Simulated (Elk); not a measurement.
## Which kernel shows the exciton? All-electron spectra of BaO (Fm-3m)

Wanted: ε₂ and ε(0) of BaO (Fm-3m) at five levels, with cost.

Method: PBE with a scissors shift, linear response and BSE, all-electron APW+lo, in Elk 11.2.3 (patched build).

The database entry behind the starting cell differs from later determinations by our own check (about 0.7 % short), so it need not match the best structure at ambient conditions.

**1. The structure**

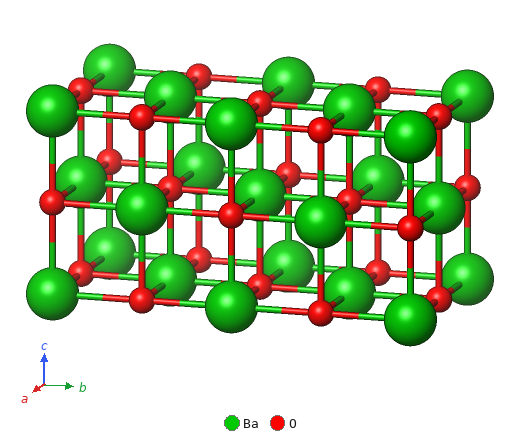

Start, viewed slightly off an axis; barium green, oxygen red. 1×2×1 cells are drawn. This picture shows the conventional cell, with its axes. Some periodic images of atoms are drawn too.

The cell and positions come from the Crystallography Open Database and are kept as given unless a step says otherwise. Spin-orbit coupling is left out unless a step names it.

**2. Ground state**

The input, elk.in:

```
tasks
  0

xctype
  20

rgkmax
  8.5

gmaxvr
  18.0

lmaxapw
  10

lmaxo
  8

nxlo
  2

lorbcnd
  .true.

autolinengy
  .true.

tshift
  .false.

ngridk
  6 6 6

swidth
  0.0005

maxscl
  80

sppath
  './'

avec
  -0.0000000000 5.1967468427 5.1967468427
  5.1967468427 -0.0000000000 5.1967468427
  5.1967468427 5.1967468427 -0.0000000000

atoms
  2
  'Ba.in'
  1
  0.0000000000 0.0000000000 0.0000000000
  'O.in'
  1
  0.5000000000 0.5000000000 0.5000000000
```

Run with:

```console
$ OMP_NUM_THREADS=4 elk > log
```

Numbers of over 12 decimals in the logs are rounded to 6 here.

What it wrote:

```text
┌─────────────────────────┐
│ Elk code version 11.2.3 │
└─────────────────────────┘

All units are atomic (Hartree, Bohr, etc.)

┌─────────────────────────────────────────────────┐
│ Ground-state run starting from atomic densities │
└─────────────────────────────────────────────────┘

Lattice vectors :
  -0.000000000       5.196746843       5.196746843
   5.196746843      -0.000000000       5.196746843
   5.196746843       5.196746843      -0.000000000

Reciprocal lattice vectors :
 -0.6045306321      0.6045306321      0.6045306321
  0.6045306321     -0.6045306321      0.6045306321
  0.6045306321      0.6045306321     -0.6045306321

Unit cell volume      :    280.6885379
Brillouin zone volume :   0.8837204943

Muffin-tin inner radius fraction :   0.1000000000E-01

Nuclei treated as point charges

Species : 1 (Ba)
 parameters loaded from : Ba.in
 name : barium
 nuclear charge    :   -56.00000000
 electronic charge :    56.00000000
 atomic mass :    250331.8071
 muffin-tin radius :    2.800000000
 number of radial points in muffin-tin :   1393
 inner part over the whole radius :   0.9950032293E-02
 number on inner part of muffin-tin    :    996
 approximate nuclear radius :   0.9171481901E-04
 number of mesh points to nuclear radius :    504
 atomic positions (lattice), magnetic fields (Cartesian) :
  1 :   0.00000000  0.00000000  0.00000000    0.00000000  0.00000000  0.00000000

Species : 2 (O)
 parameters loaded from : O.in
 name : oxygen
 nuclear charge    :   -8.000000000
 electronic charge :    8.000000000
 atomic mass :    29165.12205
 muffin-tin radius :    1.800000000
 number of radial points in muffin-tin :    593
 inner part over the whole radius :   0.9958443124E-02
 number on inner part of muffin-tin    :    408
 approximate nuclear radius :   0.5115538663E-04
 number of mesh points to nuclear radius :    173
 atomic positions (lattice), magnetic fields (Cartesian) :
  1 :   0.50000000  0.50000000  0.50000000    0.00000000  0.00000000  0.00000000

Total number of atoms per unit cell :    2
Total muffin-tin volume :    116.3813470
 ratio of muffin-tin to unit cell volume :   0.4146280711

Spin treatment :
 spin-unpolarised

Number of Bravais lattice symmetries :   48
Number of crystal symmetries         :   48
Crystal has inversion symmetry
Real symmetric eigensolver will be used

k-point grid :      6     6     6
k-point offset :    0.000000000       0.000000000       0.000000000
k-point set is reduced with full crystal symmetry group
Total number of k-points :       16

Muffin-tin radius times maximum |G+k| :    8.500000000
 using average radius
Maximum |G+k| for APW functions       :    3.695652174
Maximum (1/2)|G+k|²                   :    6.828922495
Maximum |G| for potential and density :    18.00000000
Constant for pseudocharge density :   13
 order of it for each species :   20  20
[...]
└─────────────────┘

Energies :
 Fermi                       :    -0.23409166428014E-01
 sum of occupied eigenvalues :     -5051.2759080101
 electron kinetic            :      8763.9266666475
 core electron kinetic       :      8481.9815309206
 Coulomb                     :     -16771.755863247
 Coulomb potential           :     -13538.230469656
 nuclear-nuclear             :     -752.77667816982
 electron-nuclear            :     -18511.822637228
 Hartree                     :      2492.8434521504
 Madelung                    :     -10002.640628419
 xc potential                :     -276.97210500154
 exchange                    :     -204.00209550276
 correlation                 :     -3.325105
 electron entropic           :    -0.10222345026335E-11
 total energy                :     -8215.1563973919

Difference between fixed linearisation and Fermi energies (dlefe) :  -0.1575903702

Density of states at Fermi energy :   0.1998909640E-06
 (states/Hartree/unit cell)

Estimated indirect band gap :   0.1818435389
 from k-point 13 to k-point 13
Estimated direct band gap   :   0.1818435389
 at k-point 13

Charges :
 core                        :    38.00000000
 valence                     :    26.00000000
 interstitial                :    2.248298785
 muffin-tins (core leakage)
  species : 1 (Ba)
   atom 1                    :    53.47451175     (  0.5229381763E-05)
  species : 2 (O)
   atom 1                    :    8.277189466     ( -0.2729629998E-06)
 total in muffin-tins        :    61.75170121
 total calculated charge     :    63.99988239
 total charge                :    64.00000000
 error                       :   0.1176126955E-03

[... loops left out ...]

┌──────────────────┐
│ Loop number : 18 │
└──────────────────┘

Energies :
 Fermi                       :     0.258169
 sum of occupied eigenvalues :     -5041.1387225947
 electron kinetic            :      8763.4533105471
 core electron kinetic       :      8481.7035263997
 Coulomb                     :     -16771.189446533
 Coulomb potential           :     -13534.440443127
 nuclear-nuclear             :     -752.77667816982
 electron-nuclear            :     -18513.942260956
 Hartree                     :      2495.5294925929
 Madelung                    :     -10003.969224970
 xc potential                :     -270.15159001469
 exchange                    :     -203.67203529859
 correlation                 :     -3.331514
 electron entropic           :    -0.10217539523811E-11
 total energy                :     -8214.7396848194

Difference between fixed linearisation and Fermi energies (dlefe) :  -0.2089335790

Density of states at Fermi energy :   0.1998960063E-06
 (states/Hartree/unit cell)

Estimated indirect band gap :   0.7270256671E-01
 from k-point 13 to k-point 13
Estimated direct band gap   :   0.7270256671E-01
 at k-point 13

Charges :
 core                        :    38.00000000
 valence                     :    26.00000000
 interstitial                :    2.599456225
 muffin-tins (core leakage)
  species : 1 (Ba)
   atom 1                    :    53.78531488     (  0.5107885002E-05)
  species : 2 (O)
   atom 1                    :    7.615228898     ( -0.2725778225E-06)
 total in muffin-tins        :    61.40054377
 total calculated charge     :    63.99991385
 total charge                :    64.00000000
 error                       :   0.8615371374E-04

┌──────────────────────────────┐
│ Self-consistent loop stopped │
└──────────────────────────────┘

Wrote STATE.OUT
```

The job ended after 11 s (4 threads of Arm Neoverse V2, shared host; peak memory 0.18 GiB; 27 s of CPU time).

Gap 1.98 eV, least direct gap 1.98 eV on this mesh.

**3. TB09 potential**

The TB09 potential is fitted to give wider gaps than a GGA at the cost of a density functional; the difference of the two least direct gaps sets the scissors shift.

elk.in, as its differences from that of step 2:

```diff
@@ -4,3 +4,3 @@
 xctype
-  20
+  100 208 12
 
@@ -18,9 +18,3 @@
 
-nxlo
-  2
-
 lorbcnd
-  .true.
-
-autolinengy
   .true.
@@ -37,3 +31,12 @@
 maxscl
-  80
+  35
+
+mixtype
+  3
+
+epspot
+  1.e-5
+
+epsengy
+  1.0
```

Run with:

```console
$ OMP_NUM_THREADS=4 elk > log
```

What it wrote:

```text
┌─────────────────────────┐
│ Elk code version 11.2.3 │
└─────────────────────────┘

All units are atomic (Hartree, Bohr, etc.)

┌─────────────────────────────────────────────────┐
│ Ground-state run starting from atomic densities │
└─────────────────────────────────────────────────┘

Lattice vectors :
  -0.000000000       5.196746843       5.196746843
   5.196746843      -0.000000000       5.196746843
   5.196746843       5.196746843      -0.000000000

Reciprocal lattice vectors :
 -0.6045306321      0.6045306321      0.6045306321
[...]
valence                     :    26.00000000
 interstitial                :    2.415894087
 muffin-tins (core leakage)
  species : 1 (Ba)
   atom 1                    :    53.80966762     (  0.4621770081E-05)
  species : 2 (O)
   atom 1                    :    7.774438295     ( -0.2742659420E-06)
 total in muffin-tins        :    61.58410591
 total calculated charge     :    63.99989871
 total charge                :    64.00000000
 error                       :   0.1012927349E-03

Tran-Blaha '09 constant c :    1.357005772

┌──────────────────────────────┐
│ Self-consistent loop stopped │
└──────────────────────────────┘

Wrote STATE.OUT
[key lines of the parts left out:]
total energy                :     -8007.4171617834
```

Elapsed: 42 s, on 4 threads; peak memory 0.22 GiB.

Gap 3.25 eV, least direct gap 3.25 eV on this mesh. The potential's own target was not met, but the gap had settled. The shift taken is 1.271 eV.

**4. Shifted mesh for spectra**

Spectra converge faster on a mesh shifted off the symmetry points, so the states are solved again there.

elk.in, as its differences from that of step 3:

```diff
@@ -4,3 +4,3 @@
 xctype
-  100 208 12
+  20
 
@@ -18,3 +18,9 @@
 
+nxlo
+  2
+
 lorbcnd
+  .true.
+
+autolinengy
   .true.
@@ -25,3 +31,3 @@
 ngridk
-  6 6 6
+  4 4 4
 
@@ -31,12 +37,9 @@
 maxscl
-  35
+  80
 
-mixtype
-  3
+vkloff
+  0.05 0.15 0.25
 
-epspot
-  1.e-5
-
-epsengy
-  1.0
+nempty
+  10
```

Run with:

```console
$ OMP_NUM_THREADS=4 elk > log
```

What it wrote:

```text
┌─────────────────────────┐
│ Elk code version 11.2.3 │
└─────────────────────────┘

All units are atomic (Hartree, Bohr, etc.)

┌─────────────────────────────────────────────────┐
│ Ground-state run starting from atomic densities │
└─────────────────────────────────────────────────┘

Lattice vectors :
  -0.000000000       5.196746843       5.196746843
   5.196746843      -0.000000000       5.196746843
   5.196746843       5.196746843      -0.000000000

Reciprocal lattice vectors :
 -0.6045306321      0.6045306321      0.6045306321
[...]
Charges :
 core                        :    38.00000000
 valence                     :    26.00000000
 interstitial                :    2.599222102
 muffin-tins (core leakage)
  species : 1 (Ba)
   atom 1                    :    53.78526980     (  0.5107978204E-05)
  species : 2 (O)
   atom 1                    :    7.615508096     ( -0.2725773509E-06)
 total in muffin-tins        :    61.40077790
 total calculated charge     :    63.99992161
 total charge                :    64.00000000
 error                       :   0.7839035931E-04

┌──────────────────────────────┐
│ Self-consistent loop stopped │
└──────────────────────────────┘

Wrote STATE.OUT
[key lines of the parts left out:]
total energy                :     -8214.7396468704
```

Elapsed: 26 s, on 4 threads; peak memory 0.2 GiB; 84 s of CPU time.

Gap 2.04 eV, least direct gap 2.11 eV on this mesh.

**5. Independent particles**

The simplest spectrum: a sum over transitions, no local fields.

elk.in, as its differences from that of step 4:

```diff
@@ -1,3 +1,4 @@
 tasks
-  0
+  120
+  121
 
@@ -33,8 +34,2 @@
 
-swidth
-  0.0005
-
-maxscl
-  80
-
 vkloff
@@ -44,2 +39,20 @@
   10
+
+swidth
+  0.00551
+
+scissor
+  0.04670
+
+gmaxrf
+  2.5
+
+wplot
+  244 100 0
+  0.0 0.4501
+
+optcomp
+  1 1
+  2 2
+  3 3
```

Run with:

```console
$ OMP_NUM_THREADS=4 elk > log
```

What it wrote:

```text
┌─────────────────────────────────┐
│ Elk code version 11.2.3 started │
└─────────────────────────────────┘

Info(readinput): the functional depends on the density's gradient
 muffin-tin radial points multiplied by    2.00000
 (not where nrmtscf is given)

┌────────────────────┐
│ Current task : 120 │
└────────────────────┘

Info(genpmat): 1 of 64 k-points
Info(genpmat): 2 of 64 k-points
[... further progress lines ...]

Info(writepmat):
 momentum matrix elements written to file PMAT.OUT

┌────────────────────┐
│ Current task : 121 │
└────────────────────┘
Info(dielectric): 1 of 64 k-points
Info(dielectric): 2 of 64 k-points
[... further progress lines ...]

Info(dielectric):
 dielectric tensor written to EPSILON_ij.OUT
 optical conductivity written to SIGMA_ij.OUT
 for components
  i = 1, j = 1
  i = 2, j = 2
  i = 3, j = 3

┌──────────────────┐
│ Elk code stopped │
└──────────────────┘
```

Wall time 2 s (4 threads); peak memory 0.12 GiB.

ε(0) = 3.93, tallest peak 6.86 at 9.14 eV.

**6. RPA with local fields**

Local fields come in through the Hartree kernel.

elk.in, as its differences from that of step 5:

```diff
@@ -1,4 +1,3 @@
 tasks
-  120
-  121
+  320
 
@@ -47,3 +46,3 @@
 gmaxrf
-  2.5
+  1.5
 
@@ -57,2 +56,5 @@
   3 3
+
+fxctype
+  1
```

Run with:

```console
$ OMP_NUM_THREADS=4 elk > log
```

What it wrote:

```text
┌─────────────────────────────────┐
│ Elk code version 11.2.3 started │
└─────────────────────────────────┘

Info(readinput): the functional depends on the density's gradient
 muffin-tin radial points multiplied by    2.00000
 (not where nrmtscf is given)

┌────────────────────┐
│ Current task : 320 │
└────────────────────┘
Info(tddftlr): 1 of 64 k-points
Info(tddftlr): 2 of 64 k-points
[... further progress lines ...]

Info(tddftlr):
 Dielectric tensor written to EPSILON_TDDFT_ij.OUT
 Inverse written to EPSINV_TDDFT_ij.OUT
 Macroscopic part written to EPSM_TDDFT_ij.OUT
 for components
  i = 1, j = 1
  i = 2, j = 2
  i = 3, j = 3

 Faraday angle parameters Δδ and Δβ written to FARADAY.OUT
 MOKE Kerr angle written to KERR_TDDFT.OUT
 Magnetic linear dichroism (MLD) spectrum written to MLD.OUT

 Note that the q-vector is zero and therefore the head of the
 tensor is a 3 × 3 matrix and the wings are 3 × ngrf matrices

┌──────────────────┐
│ Elk code stopped │
└──────────────────┘
```

The job ended after 4.8 s (4 threads; peak memory 0.13 GiB).

ε(0) = 3.61, tallest peak 6.51 at 9.14 eV.

**7. Bootstrap kernel**

The bootstrap kernel is long-ranged and tied to the screening, and can bind an exciton.

elk.in, as its differences from that of step 6:

```diff
@@ -58,3 +58,3 @@
 fxctype
-  1
+  210
```

Run with:

```console
$ OMP_NUM_THREADS=4 elk > log
```

What it wrote:

```text
┌─────────────────────────────────┐
│ Elk code version 11.2.3 started │
└─────────────────────────────────┘

Info(readinput): the functional depends on the density's gradient
 muffin-tin radial points multiplied by    2.00000
 (not where nrmtscf is given)

┌────────────────────┐
│ Current task : 320 │
└────────────────────┘
Info(tddftlr): 1 of 64 k-points
Info(tddftlr): 2 of 64 k-points
[... further progress lines ...]
Info(tddftlr): done 10 bootstrap iterations
 head of matrix v⁻¹⸍² f_xc v⁻¹⸍² :   0.2045068527
  multiplied by -4π gives α :   -2.569908904

Info(tddftlr):
 Dielectric tensor written to EPSILON_TDDFT_ij.OUT
 Inverse written to EPSINV_TDDFT_ij.OUT
 Macroscopic part written to EPSM_TDDFT_ij.OUT
 for components
  i = 1, j = 1
  i = 2, j = 2
  i = 3, j = 3

 Faraday angle parameters Δδ and Δβ written to FARADAY.OUT
 MOKE Kerr angle written to KERR_TDDFT.OUT
 Magnetic linear dichroism (MLD) spectrum written to MLD.OUT

 Note that the q-vector is zero and therefore the head of the
 tensor is a 3 × 3 matrix and the wings are 3 × ngrf matrices

┌──────────────────┐
│ Elk code stopped │
└──────────────────┘
```

The job ended after 4.8 s (4 threads; peak memory 0.13 GiB).

ε(0) = 4.22, tallest peak 8.19 at 7.28 eV.

**8. Adiabatic LDA kernel**

A local kernel lacks the 1/q² term that binds excitons in a solid.

elk.in, as its differences from that of step 7:

```diff
@@ -58,3 +58,3 @@
 fxctype
-  210
+  3
```

Run with:

```console
$ OMP_NUM_THREADS=4 elk > log
```

What it wrote:

```text
┌─────────────────────────────────┐
│ Elk code version 11.2.3 started │
└─────────────────────────────────┘

Info(readinput): the functional depends on the density's gradient
 muffin-tin radial points multiplied by    2.00000
 (not where nrmtscf is given)

┌────────────────────┐
│ Current task : 320 │
└────────────────────┘
Info(tddftlr): 1 of 64 k-points
Info(tddftlr): 2 of 64 k-points
[... further progress lines ...]

Info(tddftlr):
 Dielectric tensor written to EPSILON_TDDFT_ij.OUT
 Inverse written to EPSINV_TDDFT_ij.OUT
 Macroscopic part written to EPSM_TDDFT_ij.OUT
 for components
  i = 1, j = 1
  i = 2, j = 2
  i = 3, j = 3

 Faraday angle parameters Δδ and Δβ written to FARADAY.OUT
 MOKE Kerr angle written to KERR_TDDFT.OUT
 Magnetic linear dichroism (MLD) spectrum written to MLD.OUT

 Note that the q-vector is zero and therefore the head of the
 tensor is a 3 × 3 matrix and the wings are 3 × ngrf matrices

┌──────────────────┐
│ Elk code stopped │
└──────────────────┘
```

It took 6.1 s on 4 threads; peak memory 0.13 GiB.

ε(0) = 3.76, tallest peak 6.75 at 9.14 eV.

**9. Inverse dielectric matrix**

The static inverse dielectric matrix screens the electron-hole attraction in the next steps.

elk.in, as its differences from that of step 8:

```diff
@@ -1,3 +1,3 @@
 tasks
-  320
+  180
 
@@ -46,3 +46,3 @@
 gmaxrf
-  1.5
+  2.5
 
@@ -56,5 +56,2 @@
   3 3
-
-fxctype
-  3
```

Run with:

```console
$ OMP_NUM_THREADS=4 elk > log
```

What it wrote:

```text
┌─────────────────────────────────┐
│ Elk code version 11.2.3 started │
└─────────────────────────────────┘

Info(readinput): the functional depends on the density's gradient
 muffin-tin radial points multiplied by    2.00000
 (not where nrmtscf is given)

┌────────────────────┐
│ Current task : 180 │
└────────────────────┘

Info(epsinv): 1 of 8 q-points
Info(epsinv): 2 of 8 q-points
[... further progress lines ...]

Info(writeepsinv):
 inverse RPA dielectric function, ϵ⁻¹(G,G',q,w), written to EPSINV.OUT

┌──────────────────┐
│ Elk code stopped │
└──────────────────┘
```

The job ended after 57 s (4 threads; peak memory 0.13 GiB; 3.6 min of CPU time).

**10. BSE**

Light makes an electron and a hole together. The Bethe-Salpeter equation adds their screened attraction and their exchange, in a window of bands around the gap.

elk.in, as its differences from that of step 9:

```diff
@@ -1,3 +1,5 @@
 tasks
-  180
+  185
+  186
+  187
 
@@ -57,2 +59,8 @@
 
+nvbse
+  3
+
+ncbse
+  3
+
 sppath
```

Run with:

```console
$ OMP_NUM_THREADS=4 elk > log
```

What it wrote:

```text
┌─────────────────────────────────┐
│ Elk code version 11.2.3 started │
└─────────────────────────────────┘

Info(readinput): the functional depends on the density's gradient
 muffin-tin radial points multiplied by    2.00000
 (not where nrmtscf is given)

┌────────────────────┐
│ Current task : 185 │
└────────────────────┘

Info(writehmlbse): setting up BSE Hamiltonian matrix
Info(hmlxbse): 1 of 64 k-points
Info(hmlxbse): 2 of 64 k-points
[... further progress lines ...]

Info(writehmlbse): BSE Hamiltonian matrix written to HMLBSE.OUT

┌────────────────────┐
│ Current task : 186 │
└────────────────────┘
Info(writeevbse): diagonalising the BSE Hamiltonian matrix

Info(writeevbse):
 BSE eigenvectors and eigenvalues written to EVBSE.OUT
 BSE eigenvalues written to EIGVAL_BSE.OUT

┌────────────────────┐
│ Current task : 187 │
└────────────────────┘

Info(dielectric_bse):
 dielectric tensor written to EPSILON_BSE_ij.OUT
 for components
  i = 1, j = 1
  i = 2, j = 2
  i = 3, j = 3

┌──────────────────┐
│ Elk code stopped │
└──────────────────┘
```

The job ended after 35 s (4 threads; peak memory 0.16 GiB; 2.5 min of CPU time).

ε(0) = 2.69, tallest peak 6.20 at 6.37 eV; lowest state 2.630 eV.

The ε₂, BSE has structure finer than the step of the table below, so its rows give means over 0.5 eV, whole bins alone (the curve runs from 0 to 12.2 eV). Peaks (eV: height): 2.91: 2.23, 4.92: 2.66, 6.37: 6.20, 7.83: 3.75.

Broadening 0.15 eV; scissors 1.27 eV from TB09; shifted mesh; transition window only; mean of xx, yy and zz. Limits: finite bands, cutoff and mesh; coarse k mesh; exciton not shown settled in the k mesh. The ε₂, BSE by photon energy; means over each step:

```
photon energy (eV)  ε₂, BSE
               0.5   0.0118
               1.0   0.0265
               1.5   0.0507
               2.0    0.110
               2.5    0.512
               3.0     1.50
               3.5    0.747
               4.0     1.65
               4.5     1.40
               5.0     2.02
               5.5     1.50
               6.0     3.58
               6.5     5.33
               7.0     3.00
               7.5     2.35
               8.0     2.74
               8.5     1.30
               9.0    0.993
               9.5    0.475
              10.0    0.143
              10.5   0.0683
              11.0   0.0453
              11.5   0.0332
```

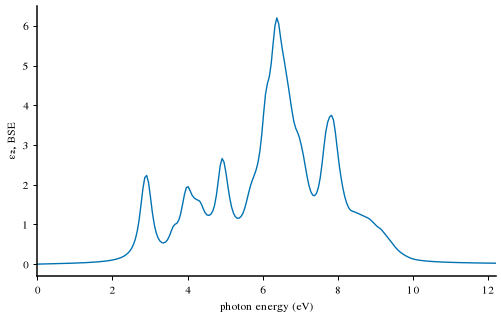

ε₂, BSE against photon energy.

(Continued in part 2 of 2.)

[Paths, hosts, dates, memory and timing lines, banners, echoed tables and standing remarks are left out of the program output.]

[Logs are printed without paths, hosts, clocks, repeated set-up lines and the standing remarks that a program may print on its own settings, such as how far it seeks lower states.]

[Runs of the session that timed out or met a known fault of the program may be left out.]

[Hosts, paths, dates, database ids (printed as entryN), source tags and the programs' standing remarks are cut or masked in the printed files.]
